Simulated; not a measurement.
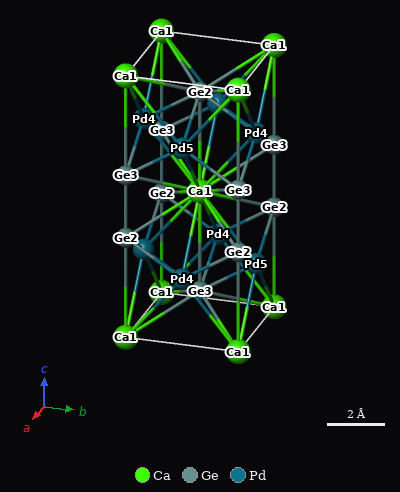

The structure (ball-and-stick view of the cell 2 times as large as that of the calculation, set on its symmetry axes, seen at an oblique angle; atoms are numbered from 1 in the order of the input).

# CaGe2Pd2: single-point calculation

System: CaGe2Pd2 (I4/mmm, 5 atoms in the cell).
Method: DFT, PBE, plane waves, PAW, Ueff = 8 eV on Pd d, no spin polarisation.

The structure derives from a Materials Project entry. Figures and captions count atoms from 1; the log counts them from 0 in places.

**The input**
```yaml
crystal:
  lattice:
    - [-2.0877963397, 2.0877963397, 5.0367930185]
    - [2.0877963397, -2.0877963397, 5.0367930185]
    - [2.0877963397, 2.0877963397, -5.0367930185]
  atoms:
    - { symbol: Ca, position: [0.0, 0.0, 0.0] }
    - { symbol: Ge, position: [0.3804429849, 0.3804429849, 0.0] }
    - { symbol: Ge, position: [0.6195570151, 0.6195570151, 0.0] }
    - { symbol: Pd, position: [0.75, 0.25, 0.5] }
    - { symbol: Pd, position: [0.25, 0.75, 0.5] }
basis:
  ecutwfc: 420
kpoints:
  mp_grid: { grid: [12, 12, 12], shift: [0.5, 0.5, 0.5] }
hamiltonian:
  xc: pbe
  hubbard: { sites: [{ species: Pd, l: d, u_eff: 8.0 }], double_counting: fll }
scf:
  occupations: { method: gaussian, width: 0.1 }
output:
  forces: true
  eigenvalues: true
  stress: true
```

Hardware: 1 thread of Arm Neoverse V1, 24 GiB of memory available, shared host.

Launched with:
```bash
dft run input.yaml --threads 1 --pin off --max-ram 2560MiB --backend cpu --events-out ev --progress --plain --runs-dir out
```

**Log**
```
Ca: projections on atomic orbitals take those of the free atom [Ne] 3s2 3p6 4s2, of charge +0.00 (hamiltonian.pseudopotentials.projection_atoms); the dataset's partial waves leave at most 2.9e-7 of an orbital's norm unspanned inside its sphere
Ge: projections on atomic orbitals take those of the free atom [Ar] 3d10 4s2 4p2, of charge +0.00 (hamiltonian.pseudopotentials.projection_atoms); the dataset's partial waves leave at most 1.2e-6 of an orbital's norm unspanned inside its sphere
Pd: projections on atomic orbitals take those of the free atom [Ar 3d10] 4s2 4p6 4d10, of charge +0.00 (hamiltonian.pseudopotentials.projection_atoms); the dataset's partial waves leave at most 1.0e-5 of an orbital's norm unspanned inside its sphere
Engine: dft, aarch64-unknown-linux-gnu
Pseudopotentials: kind: paw
Pseudopotential: Ca, paw, valence charge 10, recommended cutoff 420 eV (normal), Ca.paw
Pseudopotential: Ge, paw, valence charge 14, recommended cutoff 420 eV (normal), Ge.paw
Pseudopotential: Pd, paw, valence charge 18, recommended cutoff 420 eV (normal), Pd.paw
Functional definition: PBE
  parameter kappa = 0.804
  parameter beta = 0.06672455060314922
  exchange = pbe_x(kappa = kappa, mu = beta*pi^2/3)
  correlation = pbe_c(beta = beta)
Crystal: 5 atoms, lattice volume = 87.819 Å³
Basis set: ecut = 420 eV, 1677 PW (Γ), exchange–correlation on 80×80×80 points (8 copies of the dense FFT grid, shifted against one another)
Bands: 45, of which v1, the nominal top of the filled ones, is band 37 counted from 1 (36 counted from 0)
Symmetry: 16 space group operations
Space group: I4/mmm (ITA 139), of the structure as read, at distance tolerance 4.4e-5 Å
k-points: 159 of 1728
Non-local potential: Ca, projectors of the file, l = 0: 3, l = 1: 2, l = 2: 2
Non-local potential: Ge, projectors of the file, l = 0: 2, l = 1: 2, l = 2: 3, l = 3: 1
Non-local potential: Pd, projectors of the file, l = 0: 2, l = 1: 2, l = 2: 2, l = 3: 1
PAW form: soft (Blöchl's): semilocal exchange-correlation on the pseudo side does not see the compensation charge
PAW one-centre angular grid: Ca, 110 points (default); XC on 64 Gauss nodes
PAW one-centre angular grid: Ge, 590 points (default); XC on 64 Gauss nodes
PAW one-centre angular grid: Pd, 590 points (default); XC on 64 Gauss nodes
Initial density: superposition of atomic densities (chi_scale 0.1, normalization cell, long waves of neutral atoms under a Hubbard term (reshape's long-wave potential 0.00 eV rms, cloud 3.15 Å wide))
Initial wavefunctions: pseudopotential atomic-orbital guess
Functional: x = pbe(κ = 0.804, μ = 0.2195149727645171), c = pbe(β = 0.06672455060314922)
SCF iter   1: F=—  HF=-24360.441729 eV  |F-HF|=—  |Δ(HF+E_count)|=         —  Δρ=1.79e-1  dr2=5.62e1  ethr=3.10e-3  ⟨swp⟩=8.6  Hψ=31457  notcnv=0
preconditioner: auto → Kerker (q_TF=auto, 2.652 Å⁻¹)  [metal: Δε(μ)=0.003 eV  Ē_g=16.053 eV  σ=0.100 eV  W_gap=0.02  n_scr=32 (ndim 8)  ℏωp=29.7 eV  f_vac=0.000  D(μ)=2.28/eV (n_scr^D=14)]
SCF iter   2: F=—  HF=-24352.331057 eV  |F-HF|=—  |Δ(HF+E_count)|=    8.11e0  Δρ=4.08e-2  dr2=2.27e0  ethr=3.10e-3  ⟨swp⟩=3.7  Hψ=16561  notcnv=0  defer=290
SCF iter   3: F=—  HF=-24352.054629 eV  |F-HF|=—  |Δ(HF+E_count)|=   2.76e-1  Δρ=2.20e-2  dr2=9.72e-1  ethr=3.06e-3  ⟨swp⟩=2.0  Hψ=9301  notcnv=0  defer=295
SCF iter   4: F=—  HF=-24351.848865 eV  |F-HF|=—  |Δ(HF+E_count)|=   2.06e-1  Δρ=4.16e-3  dr2=4.46e-2  ethr=1.31e-3  ⟨swp⟩=3.2  Hψ=10980  notcnv=0  defer=300
SCF iter   5: F=—  HF=-24351.838126 eV  |F-HF|=—  |Δ(HF+E_count)|=   1.07e-2  Δρ=2.19e-3  dr2=7.54e-3  ethr=6.03e-5  ⟨swp⟩=2.1  Hψ=12217  notcnv=0  defer=298
SCF iter   6: F=—  HF=-24351.835504 eV  |F-HF|=—  |Δ(HF+E_count)|=   2.62e-3  Δρ=1.10e-3  dr2=1.54e-3  ethr=1.02e-5  ⟨swp⟩=2.0  Hψ=11319  notcnv=0  defer=298
SCF iter   7: F=—  HF=-24351.835241 eV  |F-HF|=—  |Δ(HF+E_count)|=   2.62e-4  Δρ=3.00e-4  dr2=1.31e-4  ethr=2.07e-6  ⟨swp⟩=2.0  Hψ=11325  notcnv=0  defer=298
SCF iter   8: F=—  HF=-24351.835237 eV  |F-HF|=—  |Δ(HF+E_count)|=   4.88e-6  Δρ=8.40e-5  dr2=6.67e-6  ethr=1.77e-7  ⟨swp⟩=2.0  Hψ=9745  notcnv=0  defer=298
SCF iter   9: F=—  HF=-24351.835237 eV  |F-HF|=—  |Δ(HF+E_count)|=   6.70e-7  Δρ=1.94e-5  dr2=5.45e-7  ethr=9.02e-9  ⟨swp⟩=2.0  Hψ=11198  notcnv=0  defer=298
SCF iter  10: F=-24351.835237 eV  HF=-24351.835237 eV  |F-HF|=1.96e-9  |Δ(HF+E_count)|=   1.57e-8  Δρ=4.19e-6  dr2=2.02e-8  ethr=1.35e-10  ⟨swp⟩=10.6  Hψ=31850  notcnv=0
SCF 1 converged in 10 iterations: F = -24351.835237 eV  dr2 = 2.02e-8
  greatest PAW one-centre occupation: 1.000 electrons in one spin orbital (limit 2), on the Pd atom at site 4 (counted from 0), in its partial waves of l = 0
```

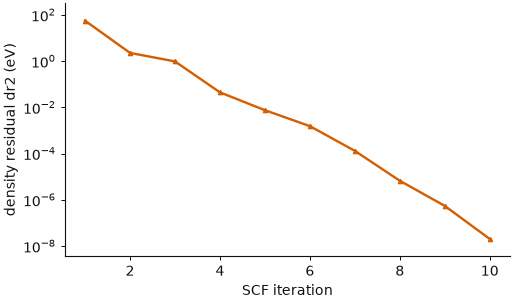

Convergence of the self-consistent field: density residual dr2 against the SCF iteration. The residual falls at every step.

```
SCF converged after 10 iterations
Free energy (F): -24351.835237 eV
Harris-Foulkes:  -24351.835237 eV  (|F-HF|=1.96e-9)
Internal energy: -24351.821857 eV  (E = F + TS)
E sigma→0 (E₀):  -24351.828547 eV
Entropy (-TS):   -0.013380 eV (-2.676 meV/atom)
Fermi energy:    13.815118 eV
--- Per-component energies (eV) ---
  E_band       = -756.500154
  E_kinetic    = 1547.266257
  E_local      = -10017.316772  (includes V_loc(G=0)·N_el)
  E_nonlocal   = 1338.503461
  E_hartree    = 4266.973432
  E_xc         = -631.563904
  E_vxc        = -731.608105  (∫ρ·V_xc dr)
  E_hubbard    = 3.141717  (on-site DFT+U / exact-exchange correction)
  E_vhub       = -70.432860  (the Hubbard potential's part of the band-sum identity)
  E_paw        = -12403.645826  (= ΣΔE_a)
  E_vpaw       = -1356.858572  (= ΣTr[D̂ρ^β])
  E_aug_tail   = 0.001059  (compensation charges beyond the density's cutoff)
  E_ewald      = -8455.181281
  E_smearing   = -0.013380  (= −TS)
  E_closure    = -0.000000  (closes the sum)
  Σ components = -24351.835237   (vs F -24351.835237, Δ=0.00e0)
--- Forces (eV/Å), atoms counted from 1 ---
  atom   1  Ca    -0.00000000     0.00000000     0.00000000
  atom   2  Ge     0.00000000    -0.00000000     0.61820041
  atom   3  Ge     0.00000000    -0.00000000    -0.61820041
  atom   4  Pd     0.00000000     0.00000000     0.00000000
  atom   5  Pd     0.00000000    -0.00000000     0.00000000
  max |Σ_I F_I| component: 1.18e-16 eV/Å
--- Stress (GPa, compression-positive) ---
       13.470458       0.000000       0.000000
        0.000000      13.470458      -0.000000
        0.000000      -0.000000       8.379241
  P = ⅓ Tr σ = 11.7734 GPa (117.734 kbar)
--- Band table (eV; the first three rows and the last of 159) ---
  k-point 0: bands = ["-69.2308", "-69.2172", "-35.0917", "-35.0841", "-35.0637", "-35.0435", "-34.9984", "-34.9894", "-26.7658", "-10.7421", "-10.6472", "-10.6471", "-10.5802", "-10.5729", "-10.5696", "-10.5499", "-10.5404", "-10.5403", "-10.4767", "-7.8103", "-7.8083", "-7.7917", "2.8979", "4.5639", "6.5161", "6.8122", "7.1120", "7.1960", "8.3794", "8.7158", "8.7688", "9.4233", "9.9994", "10.0891", "11.2089", "13.5230", "13.5347", "14.4762", "15.1193", "16.3857", "17.7216", "18.3058", "18.8281", "18.9083", "19.5778"]
  k-point 1: bands = ["-69.2292", "-69.2181", "-35.0942", "-35.0655", "-35.0619", "-35.0454", "-35.0205", "-34.9877", "-26.7657", "-10.7416", "-10.6484", "-10.6481", "-10.5802", "-10.5729", "-10.5692", "-10.5509", "-10.5419", "-10.5412", "-10.4760", "-7.8213", "-7.8146", "-7.7923", "3.0637", "4.7206", "6.6643", "6.9326", "7.2708", "7.4396", "7.8875", "8.6102", "8.7898", "9.1922", "9.3777", "10.4272", "11.1137", "13.3169", "13.3745", "13.7937", "14.4816", "17.3910", "17.8796", "18.3329", "18.5798", "19.5597", "20.1711"]
  k-point 2: bands = ["-69.2279", "-69.2204", "-35.0974", "-35.0591", "-35.0495", "-35.0480", "-35.0386", "-34.9854", "-26.7662", "-10.7409", "-10.6501", "-10.6500", "-10.5801", "-10.5721", "-10.5685", "-10.5525", "-10.5440", "-10.5425", "-10.4752", "-7.8339", "-7.8233", "-7.7921", "3.2452", "4.9193", "6.7061", "7.1418", "7.6047", "7.7527", "7.8054", "8.2460", "8.6078", "8.9142", "9.0004", "10.4417", "11.0331", "12.9756", "13.0978", "13.4176", "14.0971", "18.0515", "18.2362", "18.2456", "18.6757", "19.5453", "19.5910"]
  k-point 158: bands = ["-69.2313", "-69.2173", "-35.0893", "-35.0893", "-35.0641", "-35.0431", "-34.9920", "-34.9920", "-26.7649", "-10.7412", "-10.6466", "-10.6464", "-10.5844", "-10.5661", "-10.5636", "-10.5588", "-10.5411", "-10.5408", "-10.4776", "-7.8043", "-7.7998", "-7.7927", "3.0820", "4.4490", "6.6774", "6.8089", "7.1534", "7.1804", "7.7147", "8.3649", "8.6450", "8.6997", "9.4670", "10.2397", "12.5075", "12.9831", "14.9091", "16.0934", "17.1639", "17.6515", "17.6937", "17.8258", "17.8936", "18.3706", "19.3021"]
Occupation matrices written to [file]
```

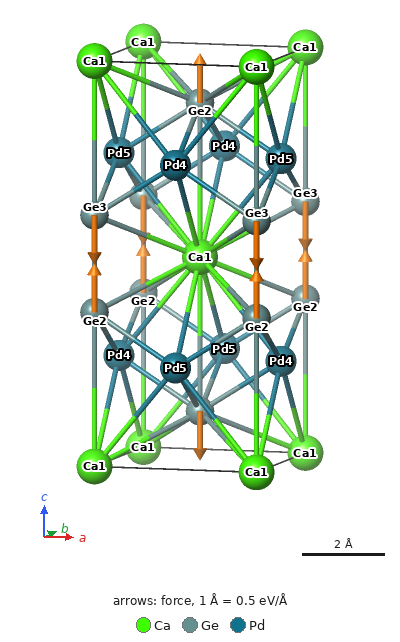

Forces on the atoms as orange arrows (ball-and-stick view of the cell 2 times as large as that of the calculation, set on its symmetry axes, seen slightly off an axis; atoms are numbered from 1 in the order of the input). The largest act on Ge2, Ge3 (0.62 eV/Å). The geometry is not a stationary point of this energy.

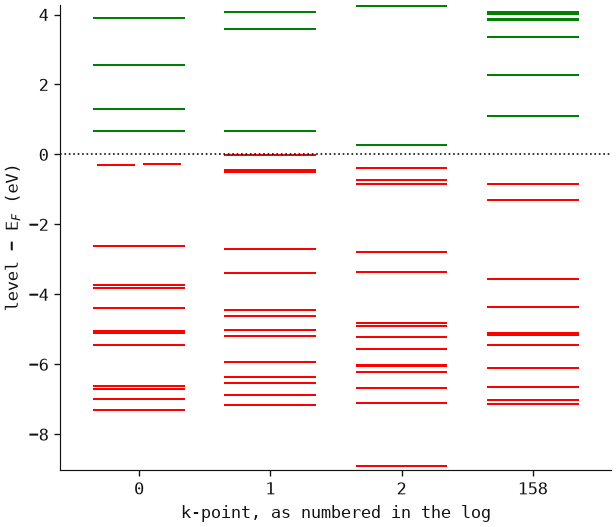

Kohn–Sham levels near the Fermi level (dotted) at the few k-points that the log prints; levels within 0.02 eV of each other stand side by side. The system is metallic on the full mesh.

**Key numbers**

| quantity | value |
| --- | --- |
| outcome | converged |
| space group (tolerance 0.01 Å) | I4/mmm (139) |
| electrons treated | 74 |
| free energy | −24351.8352 eV |
| Fermi energy | 13.815 eV |
| gap on the k-point mesh | none (metallic) |
| pressure | 11.77 GPa |
| largest force (length of the vector) | 0.618 eV/Å |
| wall time | 57 s |
| peak memory | 1 GiB |

Settings chosen away from the usual ones: kpoints.mp_grid.shift set to [0.5, 0.5, 0.5]; hamiltonian.hubbard set to {"sites": [{"species": "Pd", "l": "d", "u_eff": 8.0}], "double_counting": "fll"}. The cell is under a pressure of 11.8 GPa at this level, so it is not at its equilibrium volume.
